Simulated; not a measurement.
# vanadium_Si (−1) in a 108-atom cell of SiC (P6_3mc)

Aim: the structure, spin and electronic states of vanadium_Si in SiC (P6_3mc) with charge −1. The model is a cell of 108 host atoms with 1 Si taken out and 1 V put in.

Main program and level: unnamed code; plane-wave PAW DFT, r2SCAN; relaxation and single points of a defect supercell at fixed charge in a uniform background.

## Step 1: The structure

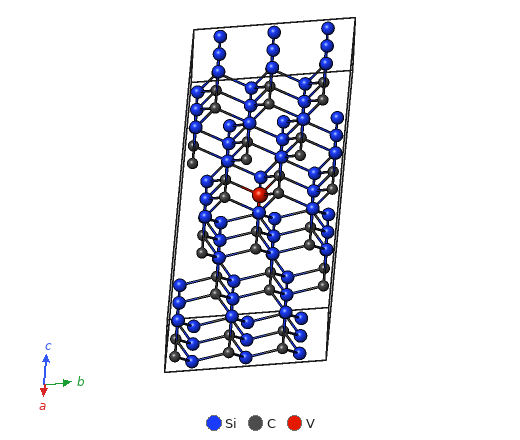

Start, viewed slightly off an axis; silicon blue, carbon dark grey, vanadium red. Some periodic images of atoms are drawn too.

The cell holds 108 atoms: 53 Si, 54 C and 1 V. Cell: a = 9.236 Å, b = 9.236 Å, c = 15.108 Å, α = 90.0°, β = 90.0°, γ = 120.0°. It derives from SiC (space group P6_3mc). Nearest the centre at fractional (0.667, 0.667, 0.500): V101 at 0.00 Å, C71 at 1.89 Å, C107 at 1.89 Å, C59 at 1.89 Å, C104 at 1.89 Å, Si77 at 3.08 Å, Si53 at 3.08 Å, Si5 at 3.08 Å. The cell carries charge −1.

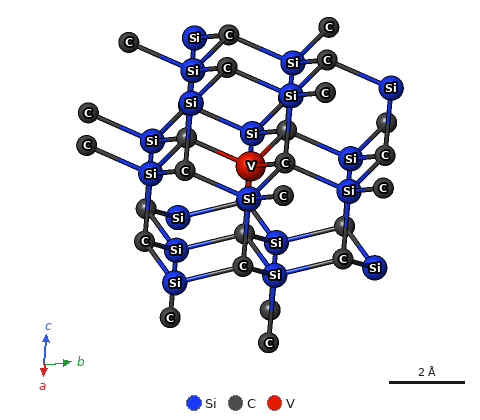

The atoms within 5 Å of the centre.

Known beforehand: the electronic dielectric constant, (7.09, 7.09, 7.35), and the static one, (10.43, 10.43, 10.95), computed on the host (DFPT, PBEsol, on the r2SCAN cell), and a cell off the functional's own equilibrium shifts the ionic part.

The cell's shortest repeat is 9.2 Å.

Spin is on, and the cell's moment is fixed at 2 μB.

## Step 2: Relaxation, r2SCAN

Each atom starts 0.05 Å or so off its site in a random direction: a symmetric start keeps its symmetry, and would miss off-centre moves and Jahn–Teller distortions. Forces are taken at one point at (¼, ¼, ¼). The cell holds 1 electron more than the neutral one, with a uniform background that keeps it neutral on the whole. The moment is locked at 2 μB to get this spin state; other moments, where tried, are runs of their own.

qm1_M2.relax/input.yaml

```yaml
crystal:
  lattice:
    - [9.23599493, 0.0, 0.0]
    - [-4.61799746, 7.99860624, 0.0]
    - [0.0, 0.0, 15.1078644]
  atoms:
    - { symbol: Si, position: [0.11111111, 0.22222222, 0.8329854] }
    - { symbol: Si, position: [0.22222222, 0.11111111, 0.3329854] }
[... 2 atom lines left out ...]
    - { symbol: Si, position: [0.0, 0.0, 0.49972248] }
[... 2 atom lines left out ...]
    - { symbol: C, position: [0.0, 0.0, 0.37436694] }
[... 2 atom lines left out ...]
    - { symbol: C, position: [0.22222222, 0.11111111, 0.54152848] }
[... 2 atom lines left out ...]
    - { symbol: Si, position: [0.22222222, 0.44444444, 0.3329854] }
    - { symbol: Si, position: [0.22222222, 0.44444444, 0.66650102] }
[... 7 atom lines left out ...]
    - { symbol: C, position: [0.22222222, 0.44444444, 0.54152848] }
[... 5 atom lines left out ...]
    - { symbol: Si, position: [0.0, 0.66666667, 0.49972248] }
[... 2 atom lines left out ...]
    - { symbol: C, position: [0.0, 0.66666667, 0.37436694] }
    - { symbol: C, position: [0.11111111, 0.88888889, 0.70799668] }
[... 1 atom line left out ...]
    - { symbol: C, position: [0.22222222, 0.77777778, 0.54152848] }
[... 5 atom lines left out ...]
    - { symbol: Si, position: [0.33333333, 0.0, 0.49972248] }
[... 3 atom lines left out ...]
    - { symbol: C, position: [0.44444444, 0.22222222, 0.70799668] }
[... 1 atom line left out ...]
    - { symbol: C, position: [0.55555556, 0.11111111, 0.54152848] }
[... 2 atom lines left out ...]
    - { symbol: Si, position: [0.55555556, 0.44444444, 0.3329854] }
    - { symbol: Si, position: [0.55555556, 0.44444444, 0.66650102] }
[... 1 atom line left out ...]
    - { symbol: Si, position: [0.33333333, 0.33333333, 0.49972248] }
[... 2 atom lines left out ...]
    - { symbol: C, position: [0.33333333, 0.33333333, 0.37436694] }
    - { symbol: C, position: [0.44444444, 0.55555556, 0.70799668] }
    - { symbol: C, position: [0.55555556, 0.44444444, 0.20799668] }
    - { symbol: C, position: [0.55555556, 0.44444444, 0.54152848] }
[... 2 atom lines left out ...]
    - { symbol: Si, position: [0.55555556, 0.77777778, 0.3329854] }
    - { symbol: Si, position: [0.55555556, 0.77777778, 0.66650102] }
[... 1 atom line left out ...]
    - { symbol: Si, position: [0.33333333, 0.66666667, 0.49972248] }
[... 2 atom lines left out ...]
    - { symbol: C, position: [0.33333333, 0.66666667, 0.37436694] }
    - { symbol: C, position: [0.44444444, 0.88888889, 0.70799668] }
    - { symbol: C, position: [0.55555556, 0.77777778, 0.20799668] }
    - { symbol: C, position: [0.55555556, 0.77777778, 0.54152848] }
[... 2 atom lines left out ...]
    - { symbol: Si, position: [0.88888889, 0.11111111, 0.3329854] }
    - { symbol: Si, position: [0.88888889, 0.11111111, 0.66650102] }
[... 1 atom line left out ...]
    - { symbol: Si, position: [0.66666667, 0.0, 0.49972248] }
[... 2 atom lines left out ...]
    - { symbol: C, position: [0.66666667, 0.0, 0.37436694] }
[... 2 atom lines left out ...]
    - { symbol: C, position: [0.88888889, 0.11111111, 0.54152848] }
[... 2 atom lines left out ...]
    - { symbol: Si, position: [0.88888889, 0.44444444, 0.3329854] }
    - { symbol: Si, position: [0.88888889, 0.44444444, 0.66650102] }
[... 1 atom line left out ...]
    - { symbol: Si, position: [0.66666667, 0.33333333, 0.49972248] }
[... 2 atom lines left out ...]
    - { symbol: C, position: [0.66666667, 0.33333333, 0.37436694] }
    - { symbol: C, position: [0.77777778, 0.55555556, 0.70799668] }
[... 1 atom line left out ...]
    - { symbol: C, position: [0.88888889, 0.44444444, 0.54152848] }
[... 2 atom lines left out ...]
    - { symbol: Si, position: [0.88888889, 0.77777778, 0.3329854] }
    - { symbol: Si, position: [0.88888889, 0.77777778, 0.66650102] }
[... 1 atom line left out ...]
    - { symbol: V, position: [0.66666667, 0.66666667, 0.49972248] }
[... 2 atom lines left out ...]
    - { symbol: C, position: [0.66666667, 0.66666667, 0.37436694] }
    - { symbol: C, position: [0.77777778, 0.88888889, 0.70799668] }
    - { symbol: C, position: [0.88888889, 0.77777778, 0.20799668] }
    - { symbol: C, position: [0.88888889, 0.77777778, 0.54152848] }
    - { symbol: C, position: [0.77777778, 0.88888889, 0.04152848] }
  host:
    repeats: [3, 3, 1]
    atoms:
      - { symbol: Si, position: [0.33333333, 0.66666667, 0.8329854] }
      - { symbol: Si, position: [0.66666667, 0.33333333, 0.3329854] }
      # ... 10 more atoms of the perfect host
total_charge: -1
basis:
  ecutwfc: 500
  xc_grid: 2
hamiltonian:
  xc: r2scan
  pseudopotentials: { kind: paw, paw: { folder: soft_1 } }
kpoints:
  mp_grid: { grid: [1, 1, 1], shift: [0.25, 0.25, 0.25] }
magnetization:
  spin_polarized: true
  initial_magnetization: 2
  spin_locking: { lock_magnetization: hard }
scf:
  occupations: { method: fixed }
  max_iter: 60
output:
  forces: true
  charged_corrections:
    epsilon: [7.09, 7.09, 7.35]
    static_epsilon: [10.43, 10.43, 10.95]
    defect_position: [0.666667, 0.666667, 0.499722]
relax:
  f_tol: 0.02
  max_steps: 80
  random_displacement: { amplitude: 0.05, seed: 4593 }
checkpoint:
  write: "../qm1_M2.relax.run"
  compress: false
  write_wavefunctions: true
  write_every: 100000
```

The run is started by

```sh
> dft run input.yaml --threads 4 --pin off --max-ram 15073MiB --backend cpu --events-out ev --progress --plain --runs-dir out
```

Numbers of over 12 decimals in the logs are rounded to 6 here.

Log:

```text
[... repeated set-up lines and file paths are left out, and long positions are rounded to six places ...]
Warning: This run holds its total moment fixed (magnetization.spin_locking.lock_magnetization: hard) and mixes its density by anderson or broyden (scf.mixing.algorithm, typed or taken by auto). [...]
Engine: dft, aarch64-unknown-linux-gnu
Pseudopotentials: kind: paw
Pseudopotential: Si, paw, valence charge 4, recommended cutoff 500 eV (meta_gga), soft_1/Si.paw
Pseudopotential: C, paw, valence charge 4, recommended cutoff 500 eV (meta_gga), soft_1/C.paw
Pseudopotential: V, paw, valence charge 13, recommended cutoff 500 eV (meta_gga), soft_1/V.paw
Functional definition: r2SCAN
  parameter k0 = 0.174
  parameter k1 = 0.065
  parameter a1 = 4.9479
  exchange = r2scan_x(k0 = k0, k1 = k1, a1 = a1)
  correlation = r2scan_c
Crystal: 108 atoms, lattice volume = 1116.095 Å³
Basis set: ecut = 500 eV, 28399 PW (Γ), exchange–correlation on 144×144×240 points (8 copies of the dense FFT grid, shifted against one another)
Bands: 330, of which v1, the nominal top of the filled ones, is band 221 counted from 1 (220 counted from 0)
Symmetry: 1 space group operations
k-points: 1
Non-local potential: Si, projectors of the file, l = 0: 2, l = 1: 2, l = 2: 1
Non-local potential: C, projectors of the file, l = 0: 2, l = 1: 2, l = 2: 1
Non-local potential: V, projectors of the file, l = 0: 3, l = 1: 2, l = 2: 3, l = 3: 1
PAW form: soft (Blöchl's): semilocal exchange-correlation on the pseudo side does not see the compensation charge
PAW frozen core: Si, regenerated for the run's functional (the file was generated under x = pbe(κ = 0.804, μ = 0.219515), c = pbe(β = 0.066725))
PAW frozen core: C, regenerated for the run's functional (the file was generated under x = pbe(κ = 0.804, μ = 0.219515), c = pbe(β = 0.066725))
PAW frozen core: V, regenerated for the run's functional (the file was generated under x = pbe(κ = 0.804, μ = 0.219515), c = pbe(β = 0.066725))
PAW one-centre angular grid: Si, 302 points (default); XC on 160 Gauss nodes
PAW one-centre angular grid: C, 302 points (default); XC on 219 of its mesh's 2255 points in the sphere
PAW one-centre angular grid: V, 590 points (default); XC on 160 Gauss nodes
Initial density: superposition of atomic densities (chi_scale 0.1, normalization cell, long waves kept (reshape's long-wave potential 0.39 eV rms))
Starting moments: Σ|m| = 2 μB on 108 of 108 sites
Initial wavefunctions: pseudopotential atomic-orbital guess
Functional: x = r2scan, c = r2scan; τ floored in thin density (d = 2e-4 eV/Å³)
SCF iter   1: F=—  HF=-50471.437341 eV  |F-HF|=—  |Δ(HF+E_count)|=         —  Δρ=7.54e-2 (↑7.54e-2 ↓7.15e-2)  dr2=3.07e2  dr2_τ=7.54e0  dr2_m=1.90e0  M=2.000 μB ∫|m|=2.039 μB  β_m=1.20  ethr=3.10e-3  ⟨swp⟩=5.0  Hψ=2248  notcnv=0  defer=212
preconditioner: auto → Resta (q_TF=auto, 2.338 Å⁻¹)  ε∞=4.0  [insulator: Δε(μ)=0.952 eV  Ē_g=13.479 eV  n_scr=244 (ndim 8)  ℏωp=23.2 eV  f_vac=0.000  ε∞_Penn≈4.0]
spin=Collinear: Resta preconditioning applied to the charge; magnetization (m = ρ↑ − ρ↓) channel mixes plain (no charge-response kernel on spin).
SCF iter   2: F=—  HF=-50412.526099 eV  |F-HF|=—  |Δ(HF+E_count)|=    5.89e1  Δρ=4.24e-2 (↑4.22e-2 ↓4.24e-2)  dr2=9.89e1  dr2_τ=3.84e-1  dr2_m=5.83e-2  M=2.000 μB ∫|m|=2.104 μB  β_m=1.20  ethr=3.10e-3  ⟨swp⟩=3.0  Hψ=1143  notcnv=0  defer=211  κ⁻¹=1.0e0(r=1)
SCF iter   3: F=—  HF=-50395.239957 eV  |F-HF|=—  |Δ(HF+E_count)|=    1.73e1  Δρ=1.72e-2 (↑1.72e-2 ↓1.72e-2)  dr2=1.05e1  dr2_τ=6.11e-2  dr2_m=7.85e-2  M=2.000 μB ∫|m|=2.419 μB  β_m=1.20  ethr=3.10e-3  ⟨swp⟩=3.0  Hψ=1358  notcnv=0  defer=212  κ⁻¹=1.2e-1(r=2)
SCF iter   4: F=—  HF=-50395.843937 eV  |F-HF|=—  |Δ(HF+E_count)|=   6.04e-1  Δρ=1.10e-2 (↑1.10e-2 ↓1.10e-2)  dr2=3.05e0  dr2_τ=1.84e-2  dr2_m=1.36e-2  M=2.000 μB ∫|m|=2.340 μB  β_m=1.20  ethr=2.38e-3  ⟨swp⟩=3.0  Hψ=890  notcnv=0  defer=214  κ⁻¹=5.8e-3(r=3)
SCF iter   5: F=—  HF=-50396.322640 eV  |F-HF|=—  |Δ(HF+E_count)|=   4.79e-1  Δρ=4.85e-3 (↑4.85e-3 ↓4.02e-3)  dr2=4.74e-1  dr2_τ=4.65e-3  dr2_m=4.83e-2  M=2.000 μB ∫|m|=2.297 μB  β_m=1.20  ethr=6.91e-4  ⟨swp⟩=2.0  Hψ=902  notcnv=0  defer=214  κ⁻¹=3.7e-3(r=4)
SCF iter   6: F=—  HF=-50396.428604 eV  |F-HF|=—  |Δ(HF+E_count)|=   1.06e-1  Δρ=1.05e-3 (↑1.05e-3 ↓8.89e-4)  dr2=3.58e-2  dr2_τ=2.79e-4  dr2_m=6.41e-4  M=2.000 μB ∫|m|=2.293 μB  β_m=1.20  ethr=1.07e-4  ⟨swp⟩=2.5  Hψ=898  notcnv=0  defer=214  κ⁻¹=1.9e-4(r=5)
SCF iter   7: F=—  HF=-50396.430623 eV  |F-HF|=—  |Δ(HF+E_count)|=   2.02e-3  Δρ=6.45e-4 (↑6.45e-4 ↓6.39e-4)  dr2=1.19e-2  dr2_τ=9.27e-5  dr2_m=4.79e-5  M=2.000 μB ∫|m|=2.276 μB  β_m=1.20  ethr=8.11e-6  ⟨swp⟩=3.0  Hψ=901  notcnv=0  defer=214  κ⁻¹=6.1e-5(r=6)
SCF iter   8: F=—  HF=-50396.432325 eV  |F-HF|=—  |Δ(HF+E_count)|=   1.70e-3  Δρ=3.55e-4 (↑3.54e-4 ↓3.55e-4)  dr2=2.95e-3  dr2_τ=2.57e-5  dr2_m=1.14e-5  M=2.000 μB ∫|m|=2.282 μB  β_m=1.20  ethr=2.69e-6  ⟨swp⟩=2.5  Hψ=842  notcnv=0  defer=214  κ⁻¹=1.7e-5(r=7)
SCF iter   9: F=—  HF=-50396.433020 eV  |F-HF|=—  |Δ(HF+E_count)|=   6.95e-4  Δρ=1.82e-4 (↑1.82e-4 ↓1.72e-4)  dr2=9.95e-4  dr2_τ=6.87e-6  dr2_m=1.69e-5  M=2.000 μB ∫|m|=2.280 μB  β_m=1.20  ethr=6.68e-7  ⟨swp⟩=3.0  Hψ=1104  notcnv=0  defer=214  κ⁻¹=2.4e-6(r=8)
[...]
NSCF: frozen V_eff on 1 k-points
the band table was solved once a step of the walk had ended and its energy, with any forces and stress, was formed, with the checks that follow a solve (3538 applications of the Hamiltonian). They found nothing against the state; [...]
iter 1 solved again at ethr=1.72e-11 eV; its pass at ethr=3.10e-3 eV (dr2=7.61e-8 eV) is discarded
SCF iter   1: F=—  HF=-50400.657321 eV  |F-HF|=—  |Δ(HF+E_count)|=         —  Δρ=1.55e-6 (↑1.55e-6 ↓1.53e-6)  dr2=7.60e-8  dr2_τ=5.39e-10  dr2_m=3.76e-10  M=2.000 μB ∫|m|=2.296 μB  β_m=1.20  ethr=1.72e-11  ⟨swp⟩=1.0  Hψ=1834  notcnv=0
SCF iter   2: F=-50400.657321 eV  HF=-50400.657321 eV  |F-HF|=9.43e-9  |Δ(HF+E_count)|=   8.70e-9  Δρ=1.14e-6 (↑1.14e-6 ↓1.13e-6)  dr2=4.12e-8  dr2_τ=2.29e-10  dr2_m=1.18e-11  M=2.000 μB ∫|m|=2.296 μB  ethr=1.72e-11  ⟨swp⟩=3.0  Hψ=1112  notcnv=0
SCF 6 converged in 2 iterations: F = -50400.657321 eV  dr2 = 4.12e-8
NSCF: frozen V_eff on 1 k-points
the band table was solved once a step of the walk had ended and its energy, with any forces and stress, was formed, with the checks that follow a solve (2131 applications of the Hamiltonian). They found nothing against the state; [...]
SCF converged after 2 iterations
Stability not checked: this state was not tested for a lower state beside it, because the mixer in use, unlike msr1, does not test its closes by its own steps (another_mixer; see scf.mixing.algorithm and scf.lower_state_search)
Magnetization: 2.0000 μB (222.0000 up, 220.0000 down)
Absolute magnetization: 2.2985 μB (∫|ρ↑−ρ↓|, with the PAW one-centre terms)
Spin contamination: 0.0188 ħ² per cell (⟨S²⟩ above its minimum at these occupations)
Per-site moments (μB) at R_I (Å): [(2.4467503554001977e-6, 0.776424), (3.624308671200297e-5, 0.775924), (0.00054232, 0.777247), [... 105 left out ...]
Free energy (F): -50400.657321 eV
Harris-Foulkes:  -50400.657321 eV  (|F-HF|=9.43e-9)
Internal energy: -50400.657321 eV  (E = F + TS)
E sigma→0 (E₀):  -50400.657321 eV
Fermi energy:    11.220588 (↑ 11.220588, ↓ 9.283106) eV
--- Per-component energies (eV) ---
  E_band       = 1159.427204
  E_kinetic    = 7489.092365
  E_local      = -7064.909250  (includes V_loc(G=0)·N_el)
  E_nonlocal   = 2448.914061
  E_hartree    = 2599.879988
  E_xc         = -5548.284372
  E_vxc        = -6489.565345  (∫ρ·V_xc dr)
  E_paw        = -34095.074186  (= ΣΔE_a)
  E_vpaw       = -729.575093  (= ΣTr[D̂ρ^β])
  E_aug_tail   = 0.001347  (compensation charges beyond the density's cutoff)
  E_vtau       = 305.708262  (kinetic-family band-sum trace: ∫τ·v_τ [+ j·A + Jᵃ·Aᵃ] dr)
  E_ewald      = -16224.622749
  E_core_change = -5.654524  (= ΣΔE_core)
  E_smearing   = -0.000000  (= −TS)
  E_closure    = 0.000000  (closes the sum)
  E_deformation_potential = -18.188914  (in the stress; not in F)
  Σ components = -50400.657321   (vs F -50400.657321, Δ=0.00e0)
--- Forces (eV/Å), atoms counted from 1 ---
  atom   1  Si    -0.00075402     0.00147373     0.00044957
  atom   2  Si    -0.00070073     0.00094890     0.00215257
  [... 2 atoms left out ...]
  atom   5  Si    -0.00101148    -0.00701867    -0.00087890
  [... 47 atoms left out ...]
  atom  53  Si     0.00178931    -0.00174458    -0.00276679
  [... 5 atoms left out ...]
  atom  59  C      0.00208842    -0.00129964     0.00218087
  [... 5 atoms left out ...]
  atom  65  Si    -0.00605872    -0.00016869    -0.00092625
  [... 5 atoms left out ...]
  atom  71  C      0.00958353    -0.00293111    -0.00264254
  [... 5 atoms left out ...]
  atom  77  Si    -0.00138441     0.00409421    -0.00003471
  [... 11 atoms left out ...]
  atom  89  Si     0.00107490     0.00183281     0.00034084
  [... 11 atoms left out ...]
  atom 101  V     -0.01401866    -0.00234036    -0.00385689
  [... 2 atoms left out ...]
  atom 104  C      0.00509406     0.00071379     0.00087259
  [... 2 atoms left out ...]
  atom 107  C      0.01005035     0.00507056     0.00441196
  [... 1 atom left out ...]
  max |Σ_I F_I| component: 8.65e-2 eV/Å
--- Charged-cell corrections in eV (Makov–Payne, q = -1.000 e, ε = [10.430, 10.430, 10.950]) ---
  F (periodic)     = -50400.657321  (uncorrected; the corrections below are reported, never added to it)
  E_corr1          = +0.166523  (monopole, q²α_M/2ε̄L, of the cell on which ε is isotropic)
  F Makov-Payne    = -50400.490798  (F + E_corr1; no measured alignment; for a localised charge, not one spread in a band: unchecked)
  no potential alignment in this run, which stands beside a crystal: run the host's input off dft write-host-input, and read the two finished runs by dft place-levels (neither reads a slab, a wire or a sheet, whose cell leaves a vacuum)
--- Band table (eV) ---
  k-point 0 ↑: bands = ["-55.5910", "-28.4799", "-28.4547", "-28.4356", [... 322 left out ...] "18.1381", "18.1741", "18.1912", "18.2267"]
  k-point 0 ↓: bands = ["-53.5285", "-26.3789", "-26.3488", "-26.3356", [... 322 left out ...] "18.1518", "18.1833", "18.2038", "18.2417"]
--- Relaxed structure (5 steps of the walk, 5 accepted, 0 SCFs on fresh bases) ---
  F+E_penalty+E_count = -50400.65732065 eV   max|allowed force component| = 1.398e-2 eV/Å
  atoms:
    - { symbol: Si, position: [0.111134, 0.221552, 0.832652] }
    - { symbol: Si, position: [0.221313, 0.111367, 0.333294] }
    [... 2 atoms left out ...]
    - { symbol: Si, position: [0.000394, -0.000873, 0.500581] }
    [... 47 atoms left out ...]
    - { symbol: Si, position: [0.333663, 0.332426, 0.500575] }
    [... 5 atoms left out ...]
    - { symbol: C, position: [0.548885, 0.431825, 0.544492] }
    [... 5 atoms left out ...]
    - { symbol: Si, position: [0.333027, 0.668461, 0.500227] }
    [... 5 atoms left out ...]
    - { symbol: C, position: [0.548294, 0.784442, 0.544371] }
    [... 5 atoms left out ...]
    - { symbol: Si, position: [0.664287, -0.000306, 0.500228] }
    [... 11 atoms left out ...]
    - { symbol: Si, position: [0.664524, 0.333141, 0.500406] }
    [... 11 atoms left out ...]
    - { symbol: V, position: [0.665213, 0.667576, 0.498249] }
    [... 2 atoms left out ...]
    - { symbol: C, position: [0.665326, 0.667315, 0.364931] }
    [... 2 atoms left out ...]
    - { symbol: C, position: [0.900989, 0.783941, 0.544500] }
    [... 1 atom left out ...]
```

Run time: 6.8 min. Hardware: 4 threads of Arm Neoverse V1, shared host; peak memory 5.4 GiB; 27 min of CPU time.

Relaxation path:

| step | energy less that of the first step (eV) | largest force component (eV/Å) |
| --- | --- | --- |
| 1 | 0.0000 | 3.4665 |
| 2 | -3.1290 | 1.6026 |
| 3 | -4.2156 | 0.1777 |
| 4 | -4.2234 | 0.0446 |
| 5 | -4.2240 | 0.0140 |

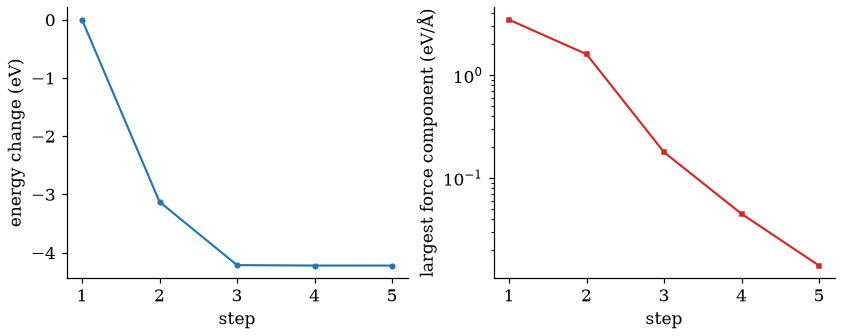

Energy and largest force along the relaxation.

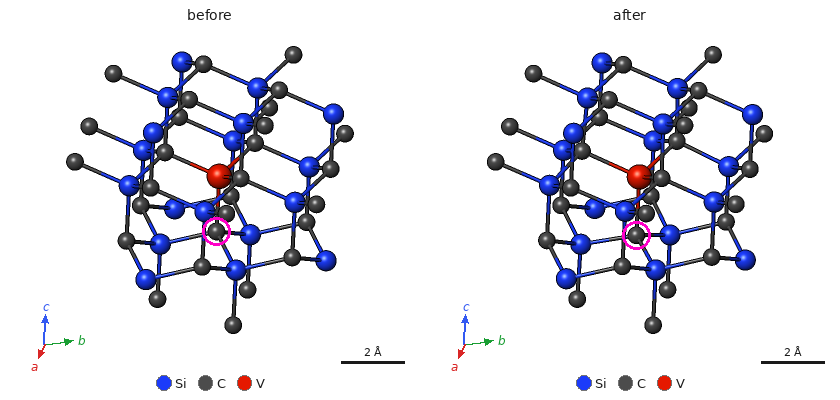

Before and after: the atoms that start within 5 Å of the centre. C104, which moves most, is ringed if it is among them.

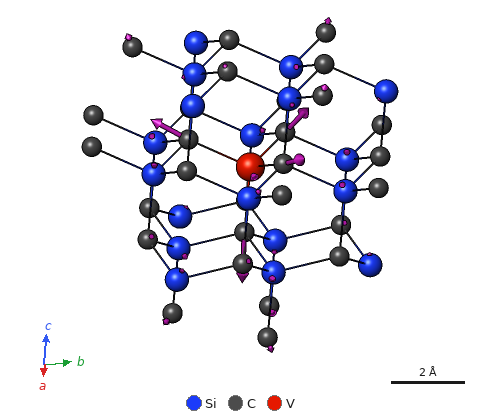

Displacements in the relaxation from the typed sites near the centre, exaggerated, the mean shift taken out; the longest in the cell stands for 0.14 Å.

The atoms that moved most (Å, from the sites as typed, ahead of the random displacement, the mean shift of all atoms taken out):

| atom | dx | dy | dz | length |
| --- | --- | --- | --- | --- |
| C104 | -0.012 | 0.007 | -0.143 | 0.144 |
| C71 | -0.095 | 0.055 | 0.042 | 0.117 |
| C107 | 0.086 | 0.051 | 0.044 | 0.110 |
| C59 | 0.000 | -0.099 | 0.044 | 0.109 |
| C70 | -0.016 | 0.010 | -0.022 | 0.029 |
| V101 | -0.015 | 0.009 | -0.023 | 0.029 |
| C58 | -0.004 | -0.012 | -0.021 | 0.025 |
| C106 | 0.009 | 0.009 | -0.021 | 0.025 |

The largest force component ends at 0.0140 eV/Å, within the tolerance of 0.02 eV/Å. The energy fell by 4.22 eV, counted from the randomly displaced start.

Neighbours of V101 at the end:

| atom | distance (Å) |
| --- | --- |
| C71 | 1.996 |
| C59 | 2.011 |
| C107 | 2.011 |
| C104 | 2.014 |
| Si62 | 3.068 |
| Si77 | 3.072 |
| Si65 | 3.072 |
| Si98 | 3.074 |
| Si50 | 3.075 |
| Si53 | 3.079 |
| Si5 | 3.079 |
| Si29 | 3.086 |
| Si89 | 3.086 |
| Si63 | 3.098 |
| Si99 | 3.110 |
| Si51 | 3.111 |

(Continued in part 2 of 2.)

[Logs are printed without paths, hosts, clocks, repeated set-up lines and the standing remarks that a program may print on its own settings, such as how far it seeks lower states.]

[Hosts, paths, dates, database ids (printed as entryN), source tags and the programs' standing remarks are cut or masked in the printed files.]

[A defect's name tells the site on which it was built; relaxed atoms can leave that site.]

[For some hosts the program warned that the k-mesh of the response run may be too coarse for force constants and the static dielectric constant; such warnings are not shown here.]
